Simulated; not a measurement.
## Formation energy and levels of the hydrogen on a lattice site H_N in GaN (P6_3mc)

Aim: at which Fermi levels does H_N in GaN (P6_3mc) change its charge? The model is a cell of 72 host atoms with 1 N taken out and 1 H put in.

Calculated with an electronic-structure code; place-levels on r2SCAN runs: charge-transition levels and formation energies with image-charge correction and potential alignment at the atomic sites; PAW set soft_1.

**Measured values to reproduce.**

For GaN, wurtzite (bulk w-GaN, literature, 300 K), “Vacancy defect in bulk and at (10overline10) surface of GaN: A combined first-principles theoretical and experimental analysis” (2017, arxiv:1710.05670) quotes earlier work: band gap (direct gap at Gamma) 3.4 eV [Rounded room-temperature literature value quoted in passing in the theory part].

### Step 1. Starting point

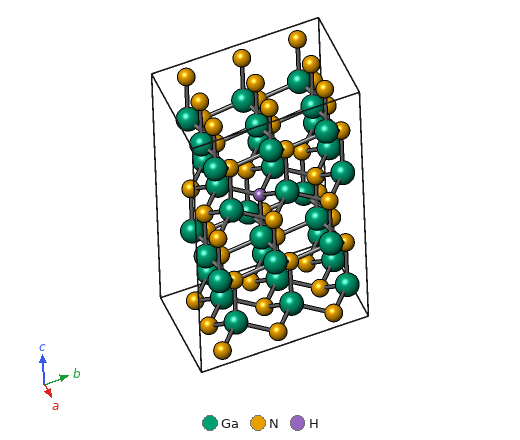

Start, viewed slightly off an axis; gallium teal, nitrogen orange, hydrogen purple. Some periodic images of atoms are drawn too.

The cell holds 72 atoms: 36 Ga, 35 N and 1 H. Cell: a = 9.550 Å, b = 9.550 Å, c = 10.368 Å, α = 90.0°, β = 90.0°, γ = 120.0°. It derives from GaN (space group P6_3mc). Nearest the centre at fractional (0.556, 0.444, 0.438): H35 at 0.00 Å, Ga26 at 1.95 Å, Ga58 at 1.95 Å, Ga34 at 1.95 Å, Ga33 at 1.95 Å, N28 at 3.18 Å, N32 at 3.18 Å, N60 at 3.18 Å.

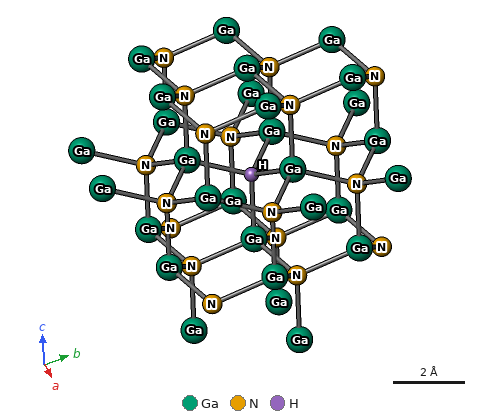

The atoms within 5 Å of the centre.

Structure file:

```xyz
72
Lattice="9.5498 0.0000 0.0000 -4.7749 8.2704 0.0000 0.0000 0.0000 10.3677" Properties=species:S:1:pos:R:3 pbc="T T T"
Ga    1.5916    0.9189    2.5873
Ga    0.0000    1.8379    5.1792
N     1.5916    0.9189    4.5405
N     0.0000    1.8379    1.9486
Ga    1.5916    0.9189    7.7711
Ga    0.0000    1.8379   10.3630
N     1.5916    0.9189    9.7243
N     0.0000    1.8379    7.1324
Ga    0.0000    3.6757    2.5873
Ga   -1.5916    4.5947    5.1792
N     0.0000    3.6757    4.5405
N    -1.5916    4.5947    1.9486
Ga    0.0000    3.6757    7.7711
Ga   -1.5916    4.5947   10.3630
N     0.0000    3.6757    9.7243
N    -1.5916    4.5947    7.1324
Ga   -1.5916    6.4325    2.5873
Ga   -3.1833    7.3515    5.1792
N    -1.5916    6.4325    4.5405
N    -3.1833    7.3515    1.9486
Ga   -1.5916    6.4325    7.7711
Ga   -3.1833    7.3515   10.3630
N    -1.5916    6.4325    9.7243
N    -3.1833    7.3515    7.1324
Ga    4.7749    0.9189    2.5873
Ga    3.1833    1.8379    5.1792
N     4.7749    0.9189    4.5405
N     3.1833    1.8379    1.9486
Ga    4.7749    0.9189    7.7711
Ga    3.1833    1.8379   10.3630
N     4.7749    0.9189    9.7243
N     3.1833    1.8379    7.1324
Ga    3.1833    3.6757    2.5873
Ga    1.5916    4.5947    5.1792
H     3.1833    3.6757    4.5405
N     1.5916    4.5947    1.9486
Ga    3.1833    3.6757    7.7711
Ga    1.5916    4.5947   10.3630
N     3.1833    3.6757    9.7243
N     1.5916    4.5947    7.1324
Ga    1.5916    6.4325    2.5873
Ga    0.0000    7.3515    5.1792
N     1.5916    6.4325    4.5405
N     0.0000    7.3515    1.9486
Ga    1.5916    6.4325    7.7711
Ga    0.0000    7.3515   10.3630
N     1.5916    6.4325    9.7243
N     0.0000    7.3515    7.1324
Ga    7.9582    0.9189    2.5873
Ga    6.3665    1.8379    5.1792
N     7.9582    0.9189    4.5405
N     6.3665    1.8379    1.9486
Ga    7.9582    0.9189    7.7711
Ga    6.3665    1.8379   10.3630
N     7.9582    0.9189    9.7243
N     6.3665    1.8379    7.1324
Ga    6.3665    3.6757    2.5873
Ga    4.7749    4.5947    5.1792
N     6.3665    3.6757    4.5405
N     4.7749    4.5947    1.9486
Ga    6.3665    3.6757    7.7711
Ga    4.7749    4.5947   10.3630
N     6.3665    3.6757    9.7243
N     4.7749    4.5947    7.1324
Ga    4.7749    6.4325    2.5873
Ga    3.1833    7.3515    5.1792
N     4.7749    6.4325    4.5405
N     3.1833    7.3515    1.9486
Ga    4.7749    6.4325    7.7711
Ga    3.1833    7.3515   10.3630
N     4.7749    6.4325    9.7243
N     3.1833    7.3515    7.1324
```

Screening for the image-charge correction: ε∞ = (5.83, 5.83, 6.02), ε0 = (10.10, 10.10, 11.19), computed on the host (DFPT, PBEsol, on the r2SCAN cell), and a cell off the functional's own equilibrium shifts the ionic part.

The cell's shortest repeat is 9.5 Å.

### Step 2. The runs of each charge state

A transition level is the Fermi level at which two charge states cost the same, so each charge needs its own total energy, at its own relaxed structure.

Each atom starts 0.05 Å or so off its site in a random direction: a symmetric start keeps its symmetry, and would miss off-centre moves and Jahn–Teller distortions. Forces are taken at one point at (¼, ¼, ¼). The cell holds 1 electron more than the neutral one, with a uniform background that keeps it neutral on the whole. The electron count is odd, so at least one spin is unpaired; this run locks the moment at 1 μB.

The sampling was tested on the host first: at the k-points planned (1x1x1 shifted 0.25 0.25 0.25) its energy lies -0.023 eV an atom from the dense-mesh value, a large miss, so this sampling is coarse for the host.

One of the inputs; charge, spin and start change from state to state.

Input file qm1_M1.relax/input.yaml:

```yaml
crystal:
  lattice:
    - [3.18327254, 0.0, 0.0]
    - [-1.59163627, 2.75679489, 0.0]
    - [0.0, 0.0, 5.18383161]
  atoms:
    - { symbol: Ga, position: [0.66666667, 0.33333333, 0.49910624] }
    - { symbol: Ga, position: [0.33333333, 0.66666667, 0.99910624] }
    - { symbol: "N", position: [0.66666667, 0.33333333, 0.87589376] }
    - { symbol: "N", position: [0.33333333, 0.66666667, 0.37589376] }
  supercell: [3, 3, 2]
  defects: [{ substitution: { at: 34, symbol: H } }]
total_charge: -1
basis:
  ecutwfc: 500
  xc_grid: 2
hamiltonian:
  xc: r2scan
  pseudopotentials: { kind: paw, paw: { folder: soft_1 } }
kpoints:
  mp_grid: { grid: [1, 1, 1], shift: [0.25, 0.25, 0.25] }
magnetization:
  spin_polarized: true
  initial_magnetization: 1
  spin_locking: { lock_magnetization: hard }
scf:
  occupations: { method: fixed }
  max_iter: 80
output:
  forces: true
  charged_corrections: { epsilon: [5.83, 5.83, 6.02], static_epsilon: [10.1, 10.1, 11.19] }
relax:
  f_tol: 0.02
  max_steps: 80
  random_displacement: { amplitude: 0.05, seed: 1446 }
checkpoint:
  write: "../qm1_M1.relax.run"
  compress: false
  write_wavefunctions: true
  write_every: 100000
```

Started as:

```
> dft run input.yaml --threads 4 --pin off --max-ram 15073MiB --backend cpu --events-out ev --progress --plain --runs-dir out
```

The relaxed structure is kept and the sampling changed to a 2×2×2 shifted mesh.

The run of this state that the levels use, under r2SCAN:

Input file qm1_M1.point/input.yaml:

```yaml
crystal:
  checkpoint: "../qm1_M1.relax.run"
  host: checkpoint
total_charge: -1
basis:
  ecutwfc: 500
  xc_grid: 2
hamiltonian:
  xc: r2scan
  pseudopotentials: { kind: paw, paw: { folder: soft_1 } }
kpoints:
  mp_grid: { grid: [2, 2, 2], shift: [0.5, 0.5, 0.5] }
magnetization:
  spin_polarized: true
  initial_magnetization: 1
  spin_locking: { lock_magnetization: hard }
scf:
  occupations: { method: fermi_dirac, width: 0.01 }
  max_iter: 80
output:
  forces: true
  eigenvalues: true
  charged_corrections:
    epsilon: [5.83, 5.83, 6.02]
    static_epsilon: [10.1, 10.1, 11.19]
    defect_position: [0.555556, 0.444444, 0.437947]
  eigenstates: { localisation: true }
  populations: true
  efg: {}
checkpoint:
  read: "../qm1_M1.relax.run"
  write: "../qm1_M1.point.run"
  compress: false
  write_wavefunctions: false
  write_every: 100000
```

Relaxations under r2SCAN at one point at (¼, ¼, ¼); times on 4 threads of Arm Neoverse V2, shared host:

| charge | moment (μB) | occupations | outcome | steps | largest displacement against the far atoms (Å) | time |
| --- | --- | --- | --- | --- | --- | --- |
| −1 | 1 | fixed | converged | 14 | 1.02 | 14 min |
| 0 | 0 | fixed | converged | 12 | 1.16 | 5.4 min |
| +1 | 1 | fixed | converged | 11 | 0.66 | 12 min |
| +2 | 0 | fixed | converged | 9 | 0.33 | 4 min |
| +3 | 1 | fixed | converged | 10 | 0.31 | 11 min |

Single points under r2SCAN at a 2×2×2 shifted mesh; times on 4 threads of Arm Neoverse V2, shared host:

| charge | moment (μB) | occupations | outcome | time |
| --- | --- | --- | --- | --- |
| −1 | 1 | fermi-dirac | converged | 6.4 min |
| 0 | 0 | fermi-dirac | converged | 2.8 min |
| +1 | 1 | fermi-dirac | converged | 6.6 min |
| +2 | 0 | fermi-dirac | converged | 2.7 min |
| +3 | 1 | fermi-dirac | converged | 6.4 min |

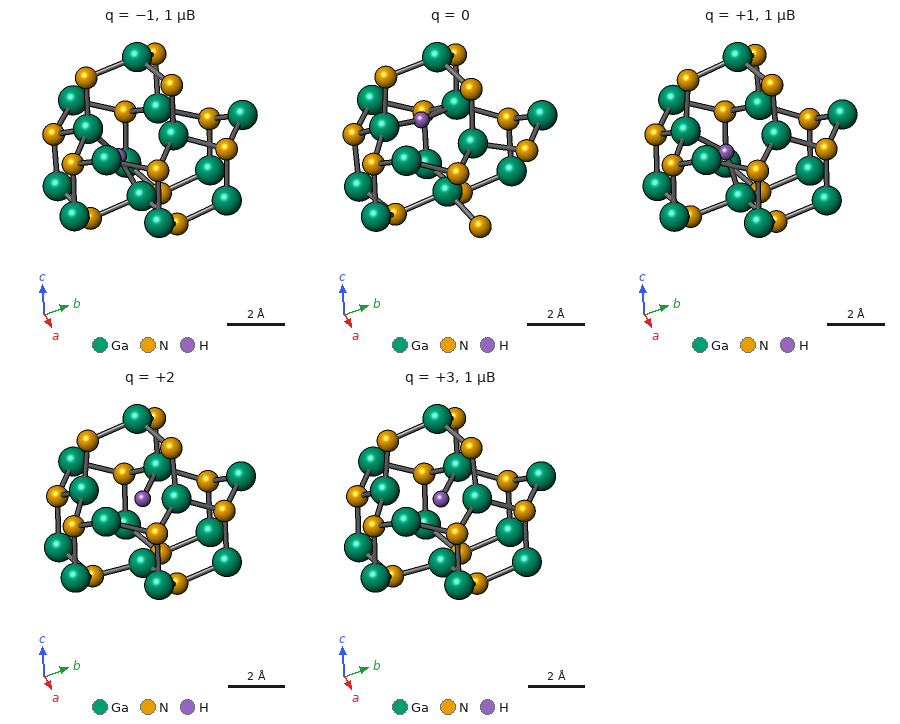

The structures near the centre after relaxation with r2SCAN, by charge.

Distances (Å) from H35 to the nearest atoms after relaxation with r2SCAN:

| charge | moment (μB) | 1. | 2. | 3. | 4. | 5. | 6. |
| --- | --- | --- | --- | --- | --- | --- | --- |
| −1 | 1 | Ga 1.65 | Ga 1.69 | Ga 2.33 | N 2.42 | N 2.52 | Ga 2.70 |
| 0 | 0 | Ga 1.64 | Ga 1.71 | N 2.52 | N 2.55 | N 2.59 | N 2.62 |
| +1 | 1 | Ga 1.75 | Ga 1.80 | Ga 2.42 | Ga 2.55 | N 2.66 | N 2.73 |
| +2 | 0 | Ga 1.95 | Ga 2.08 | Ga 2.21 | Ga 2.44 | N 3.00 | N 3.06 |
| +3 | 1 | Ga 1.94 | Ga 2.13 | Ga 2.19 | Ga 2.40 | N 3.01 | N 3.08 |

### Step 3. Levels against the band edges, r2SCAN

A charged cell interacts with its images and the background, and its potential has another zero than the host's. place-levels removes the first by a point-charge model, screened by the static dielectric constant since the ions have relaxed around the charge, and the second by comparing potentials at atoms far from the defect.

The host is a run of the defect-free crystal in the same cutoffs, grids and k-points, so that basis and sampling errors cancel in part in the differences. The host is run in a cell of 4 atoms on a matching mesh. Its band edges are searched through the zone by a band path, so the gap is smaller than, or equal to, that on the mesh. Chemical potentials are energies per atom of N (N2 molecule) and H (H2 molecule), run with the same functional and cutoff.

Input file levels.point.yaml:

```yaml
host:
  run: host.point.run
states: [qm1_M1.point.run, q0.point.run, qp1_M1.point.run, qp2.point.run, qp3_M1.point.run]
geometry_from:
  qm1_M1.point.run: qm1_M1.relax.run
  q0.point.run: q0.relax.run
  qp1_M1.point.run: qp1_M1.relax.run
  qp2.point.run: qp2.relax.run
  qp3_M1.point.run: qp3_M1.relax.run
  host.point.run: host.relax.run
chemical_potentials:
  "N":
    energy: -384.814403
    dataset: "<sha256 of the dataset>"
  H:
    energy: -15.945394
    dataset: "<sha256 of the dataset>"
epsilon: [5.83, 5.83, 6.02]
static_epsilon: [10.1, 10.1, 11.19]
vertical:
  - { from: qm1_M1.point.run, to: qm1_M1.point_neutral.run }
  - { from: qp1_M1.point.run, to: qp1_M1.point_neutral.run }
  - { from: qp2.point.run, to: qp2.point_neutral.run }
  - { from: qp3_M1.point.run, to: qp3_M1.point_neutral.run }
```

Started as:

```
> dft place-levels levels.point.yaml -- --threads 4 --pin off --max-ram 15073MiB
```

Numbers of over 12 decimals in the logs are rounded to 6 here.

Log:

```text
[... repeated set-up lines and file paths are left out, and long positions are rounded to six places ...]
(+3/+2) 0.000 eV above the valence edge (-0.807 eV without the band-filling correction), 2.352 eV under the conduction edge
(+2/+1) 1.857 eV above the valence edge, 0.495 eV under the conduction edge; not on the lower envelope
(+1/0) 1.492 eV above the valence edge, 0.860 eV under the conduction edge; not on the lower envelope
(0/-1) 2.900 eV above the valence edge (+3.195 eV without the band-filling correction), in the conduction band
(+2/0) 1.674 eV above the valence edge, 0.677 eV under the conduction edge: charges between them are lowest nowhere
formation energy of charge +3: +1.009 eV with the Fermi level at the valence edge
formation energy of charge +2: +1.009 eV with the Fermi level at the valence edge
formation energy of charge +1: +2.866 eV with the Fermi level at the valence edge
formation energy of charge 0: +4.358 eV with the Fermi level at the valence edge
formation energy of charge -1: +7.258 eV with the Fermi level at the valence edge
vertical -1 to 0: no energy, since no alignment is typed
  the change from vertical[0].from (qm1_M1.point.run) to vertical[0].to (qm1_M1.point_neutral.run): by its potential at epsilon [5.83, 5.83, 6.02] it stands at 0.520 0.420 0.419, with an rms radius of about 2.3 Å (1.1 1.3 1.5 Å across the planes of the cell's [...]
vertical +1 to 0: no energy, since no alignment is typed
  the change from vertical[1].from (qp1_M1.point.run) to vertical[1].to (qp1_M1.point_neutral.run): by its potential at epsilon [5.83, 5.83, 6.02] it stands at 0.584 0.522 0.488, with an rms radius of about 2.2 Å (1.3 1.2 1.2 Å across the planes of the cell's [...]
vertical +2 to 0: no energy, since no alignment is typed
  the change from vertical[2].from (qp2.point.run) to vertical[2].to (qp2.point_neutral.run): by its potential at epsilon [5.83, 5.83, 6.02] it stands at 0.545 0.437 0.459, with an rms radius of about 3.8 Å (2.3 2.2 2.1 Å across the planes of the cell's [...]
vertical +3 to 0: no energy, since no alignment is typed
  the change from vertical[3].from (qp3_M1.point.run) to vertical[3].to (qp3_M1.point_neutral.run): by its potential at epsilon [5.83, 5.83, 6.02] it stands at 0.563 0.444 0.469, with an rms radius of about 4.7 Å (2.6 2.6 2.9 Å across the planes of the cell's [...]
  edges by r2scan, gap 2.352 eV; the host is sampled to repeats of 19.10 Å
  the defect's cells are sampled to repeats of 19.10 Å, like sampling
  charge +3: -150007.7995 eV with its correction of +1.096 eV, at epsilon [10.1, 10.1, 11.19], aligned at sites: -0.2643 eV, mean over 33 atomic sites at or beyond 4.77 Å from the defect at [0.5556, 0.4444, 0.4379], with +0.000000 for the charge's moments and [...]
  states[4] (qp3_M1.point.run): levels filled in part (TS 0.004 eV): its energy is of no whole electron's
  charge +2: -149999.1365 eV with its correction of +0.581 eV, at epsilon [10.1, 10.1, 11.19], aligned at sites: -0.1293 eV, mean over 33 atomic sites at or beyond 4.77 Å from the defect at [0.5556, 0.4444, 0.4379], with +0.000000 for the charge's moments and [...]
  charge +1: -149987.8096 eV with its correction of +0.108 eV, at epsilon [10.1, 10.1, 11.19], aligned at sites: -0.1018 eV, mean over 33 atomic sites at or beyond 4.77 Å from the defect at [0.5556, 0.4444, 0.4379], with +0.000000 for the charge's moments and [...]
  charge 0: +0.000 eV for its dipole among its images, +0.016 omitted
  charge -1: -149964.1839 eV with its correction of +0.270 eV, at epsilon [10.1, 10.1, 11.19], aligned at sites: -0.0598 eV, mean over 33 atomic sites at or beyond 4.77 Å from the defect at [0.5556, 0.4444, 0.4379], with -0.003623 for the charge's moments and [...]
  of states[4] (qp3_M1.point.run): it parts from the run at its places by a charge that spreads by about 2.6 Å along one vector (1.4 Å or more is wide), by its potential at epsilon [5.83, 5.83, 6.02], taken for that of held ions (one typed too small widens [...]
  of states[3] (qp2.point.run): it parts from the run at its places by a charge that spreads by about 2.3 Å along one vector (1.4 Å or more is wide), by its potential at epsilon [5.83, 5.83, 6.02], taken for that of held ions (one typed too small widens it), [...]
  of states[2] (qp1_M1.point.run): its displacements don't fall off away from the defect: farther atoms stand 0.015 Å off the host's places. [...]
  of states[1] (q0.point.run): its displacements don't fall off away from the defect: farther atoms stand 0.027 Å off the host's places. [...]
  of states[0] (qm1_M1.point.run): a band-filling correction moves a carrier to the host's band edge, which changes its energy by -0.294 eV; its displacements don't fall off away from the defect: farther atoms stand 0.016 Å off the host's places. [...]
  of vertical[0].from (qm1_M1.point.run): its displacements don't fall off away from the defect: farther atoms stand 0.016 Å off the host's places. [...]
  of vertical[0].to (qm1_M1.point_neutral.run): its displacements don't fall off away from the defect: farther atoms stand 0.016 Å off the host's places. [...]
  of vertical[1].from (qp1_M1.point.run): its displacements don't fall off away from the defect: farther atoms stand 0.015 Å off the host's places. [...]
  of vertical[1].to (qp1_M1.point_neutral.run): its displacements don't fall off away from the defect: farther atoms stand 0.015 Å off the host's places. [...]
  of vertical[2].from (qp2.point.run): it parts from the run at its places by a charge that spreads by about 2.3 Å along one vector (1.4 Å or more is wide), by its potential at epsilon [5.83, 5.83, 6.02], taken for that of held ions (one typed too small [...]
  vertical[3].from (qp3_M1.point.run): levels filled in part (TS 0.004 eV): its energy is of no whole electron's
  of vertical[3].from (qp3_M1.point.run): its moments are held at its close (magnetization.spin_locking), by a field of 0.033 eV a Bohr magneton, and its energy and levels are of the state that this holds: a run that lets them go can end lower; [...]
```

Run time: 0.54 s. Hardware: 4 threads of Arm Neoverse V2, shared host.

Under r2SCAN the gap is 2.35 eV, (+3/+2) 0.00 (with band filling), (+2/+1) 1.86, (+1/0) 1.49, (0/−1) 2.90 (outside the gap) (with band filling) eV; the steps are inverted, so the lowest state changes at (+2/0) 1.67 eV.

Levels between the charges placed, in eV above the valence top:

|  | gap (eV) | (+3/+2) | (+2/+1) | (+1/0) | (0/−1) |
| --- | --- | --- | --- | --- | --- |
| r2SCAN | 2.35 | 0.00 | 1.86 | 1.49 | 2.90 |

Corrections by state:

| charge | moment (μB) | image terms and alignment (eV) | band filling (eV) | ε used | over the lowest of its charge, as the program ranks them, band filling apart (eV) |
| --- | --- | --- | --- | --- | --- |
| +3 | 1.0 | 1.096 | -0.807 | principal values (10.10, 10.10, 11.19) | 0.000 |
| +2 | 0.0 | 0.581 | - | principal values (10.10, 10.10, 11.19) | 0.000 |
| +1 | 1.0 | 0.108 | - | principal values (10.10, 10.10, 11.19) | 0.000 |
| 0 | 0.0 | 0.000 | - | - | 0.000 |
| −1 | 1.0 | 0.270 | -0.294 | principal values (10.10, 10.10, 11.19) | 0.000 |

The charged structures listed were also run neutral, and place-levels reads from each pair, by the potential or the spins, how wide the charge is by which they differ; that can be the carrier of either run.

| charge | rms radius (Å) | spread where it is widest against the cell (Å) | wide from (Å) | reading |
| --- | --- | --- | --- | --- |
| +3 | 4.7 | 2.65 | 1.43 | wide |
| +2 | 3.8 | 2.26 | 1.43 | wide |
| +1 | 2.2 | 1.33 | 1.43 | narrow |
| −1 | 2.3 | 1.32 | 1.43 | narrow |

The neutral runs of these pairs need not share the spin of the lowest neutral state, and very wide values only mean spread over the cell.

From the program's caveats on the states, each cut to its opening words:

- charge +3 (1 μB): it parts from the run at its places by a charge that spreads by about 2.6 Å along one vector (1.4 Å or more is wide), by its potential at epsilon [5.83, 5.83, [...]
- charge +3 (1 μB): a band-filling correction moves a carrier to the host's band edge, which changes its energy by -0.807 eV
- charge +3 (1 μB): the host's ions (past the first shell or, of a walk that freed a part, those that it held) aren't shown at rest: they stand up to 0.043 Å off their sites, 0.25 [...]
- charge +3 (1 μB): its moments are held at its close (magnetization.spin_locking), by a field of 0.033 eV a Bohr magneton, and its energy and levels are of the state that this [...]
- charge +3 (1 μB), +1 (1 μB), −1 (1 μB): flagged: stability check not made
- charge +2: it parts from the run at its places by a charge that spreads by about 2.3 Å along one vector (1.4 Å or more is wide), by its potential at epsilon [5.83, 5.83, [...]
- charge +2: its alignment with the host at atomic sites is doubtful: the mean over the far sites moves by -0.0795 eV from their farther parts to their nearer, more than [...]
- charge +1 (1 μB): its displacements don't fall off away from the defect: farther atoms stand 0.015 Å off the host's places
- charge 0: its displacements don't fall off away from the defect: farther atoms stand 0.027 Å off the host's places
- charge −1 (1 μB): a band-filling correction moves a carrier to the host's band edge, which changes its energy by -0.294 eV
- charge −1 (1 μB): its displacements don't fall off away from the defect: farther atoms stand 0.016 Å off the host's places

Chemical potentials of the elements' reference phases, run alike. Formation energies (elemental references), with the Fermi level at the valence top and at the conduction bottom (gap 2.35 eV):

| charge | at valence top (eV) | at conduction bottom (eV) | correction included (eV) |
| --- | --- | --- | --- |
| +3 | 1.01 | 8.06 | 0.29 |
| +2 | 1.01 | 5.71 | 0.58 |
| +1 | 2.87 | 5.22 | 0.11 |
| 0 | 4.36 | 4.36 | 0.00 |
| −1 | 7.26 | 4.91 | -0.02 |

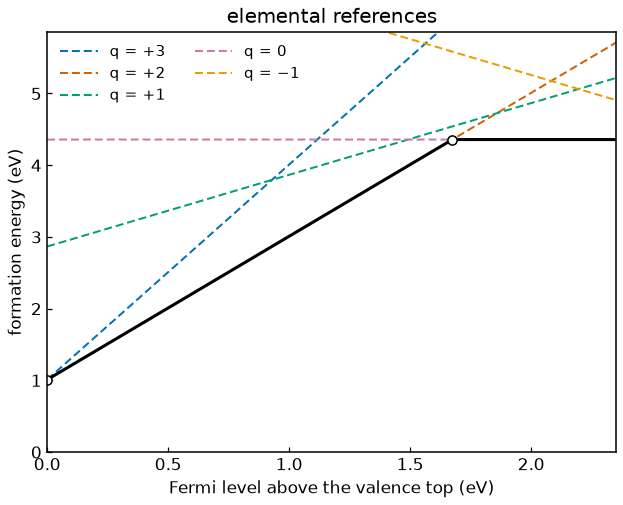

Formation energy against Fermi level; the thick line follows the lowest charge state and circles mark the transition levels.

Charge transition levels, in eV, zero at the valence-band top of the host:

|  | conduction bottom | valence top |
| --- | --- | --- |
| H_N | 2.35 | 0.00 |

|  | level | energy (eV) |
| --- | --- | --- |
| H_N | (+3/+2) | 0.00 |
| H_N | (+2/0) | 1.67 |

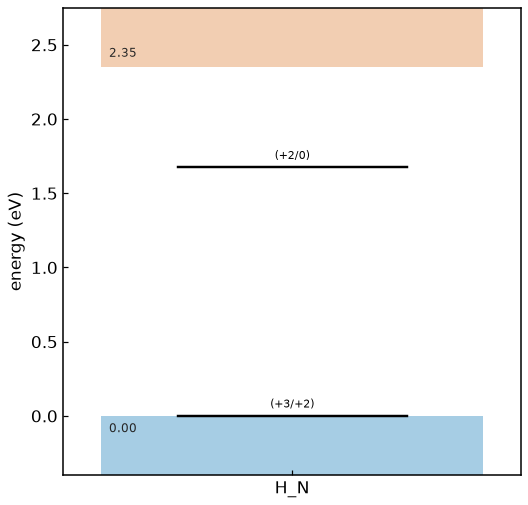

Charge transition levels. Shaded: valence and conduction bands.

(Part 1 of 2 ends here.)

[Logs are printed without paths, hosts, clocks, repeated set-up lines and the standing remarks that a program may print on its own settings, such as how far it seeks lower states.]

[Hosts, paths, dates, database ids (printed as entryN), source tags and the programs' standing remarks are cut or masked in the printed files.]

[Where a table of states has a column of steps, it counts the stored structures, which are thinned; the runs took as many ionic steps or more.]

[A defect's name tells the site on which it was built; relaxed atoms can leave that site.]

[For some hosts the program warned that the k-mesh of the response run may be too coarse for force constants and the static dielectric constant; such warnings are not shown here.]
